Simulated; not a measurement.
# SiNH₄ (doublet): inputs that go wrong

1 input is run for SiNH₄ (doublet) as typed; the log has to tell whether the result can be used and what must change.

Computed with an electronic-structure code, Gaussian basis. Level: the settings change from run to run.

**1. The geometry**

The geometry is a PBE0/def2-TZVP stationary point (not a proven minimum).

6 atoms, charge 0, spin multiplicity 2.

Atoms are counted from 1 here; the program's logs count them from 0.

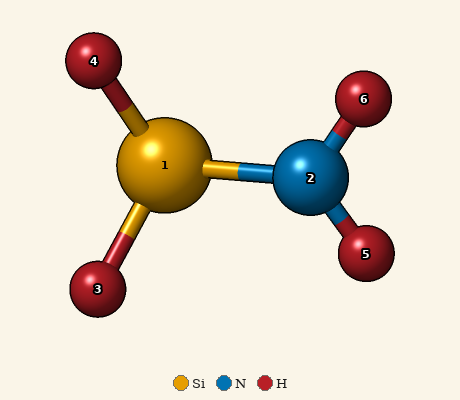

The geometry (silicon amber, nitrogen blue, hydrogen red); atoms are numbered from 1 in the order of the file.

**2. Input 1**

Input file in.yaml:

```yaml
crystal:
  periodic: [false, false, false]
  atoms:
    - {symbol: Si, position_ang: [-0.090650, 0.000000, 0.595316]}
    - {symbol: N, position_ang: [0.112778, 0.000000, -1.117785]}
    - {symbol: H, position_ang: [0.579153, -1.226824, 1.121000]}
    - {symbol: H, position_ang: [0.579153, 1.226824, 1.121000]}
    - {symbol: H, position_ang: [-0.099805, -0.830073, -1.648445]}
    - {symbol: H, position_ang: [-0.099805, 0.830073, -1.648445]}
basis:
  gaussian: {orbitals: cc-pVDZ}
magnetization: {spin_polarized: false, initial_magnetization: 1}
correlation: {method: fic_mrcisd_q, electrons: outside_noble_gas, active_space: {window: {electrons: 7, orbitals: 2}}}
```

On the command line:

```sh
> dft run in.yaml --threads 1 --pin off --events-out ev --progress --plain --max-ram 2393MiB
```

Standard output:

```text
Functional definition: HF
  name "HF"
  cite "Fock, Z. Phys. 61, 126 (1930) doi:10.1007/BF01340294"
  parent pbe
  exchange = exact_x
  correlation = 0
493 factors; integrals over basis functions are off by at most 9.5e-4 eV
mean field evaluation 1: about -9404.6058 eV, gradient 2.7e1 eV
mean field evaluation 2: about -9404.6080 eV, gradient 2.7e1 eV
mean field evaluation 4: about -9406.5086 eV, gradient 2.9e0 eV
mean field evaluation 8: about -9406.5572 eV, gradient 5.5e-4 eV
mean field -9406.55720541 eV, -345.6846013053 hartree, gradient 2.2e-6 eV, S^2 0.750000; 0 other end points of the search recorded, 0 dependent functions left out
reference -9406.55720541 eV, -345.6846013053 hartree; 13, 12 occupied and 39, 40 virtual orbitals, 493 factors
Error: 7 electrons in 2 orbitals form no window around the highest filled level of the reference
```

Run time: 0.33 s. Hardware: 1 thread of Arm Neoverse V1, shared host.

Diagnosis: The run stopped with an error. The active window can't be built from these electrons and orbitals. To mend it, choose counts that fit the spin, the electrons and the basis.

**3. How the runs ended**

| input | level | ended | cause | time |
| --- | --- | --- | --- | --- |
| 1 | MRCISD+Q(7,2)/cc-pVDZ | stopped by an error | the active window can't be built from these electrons and orbitals | 0.33 s |

1 stopped by an error.
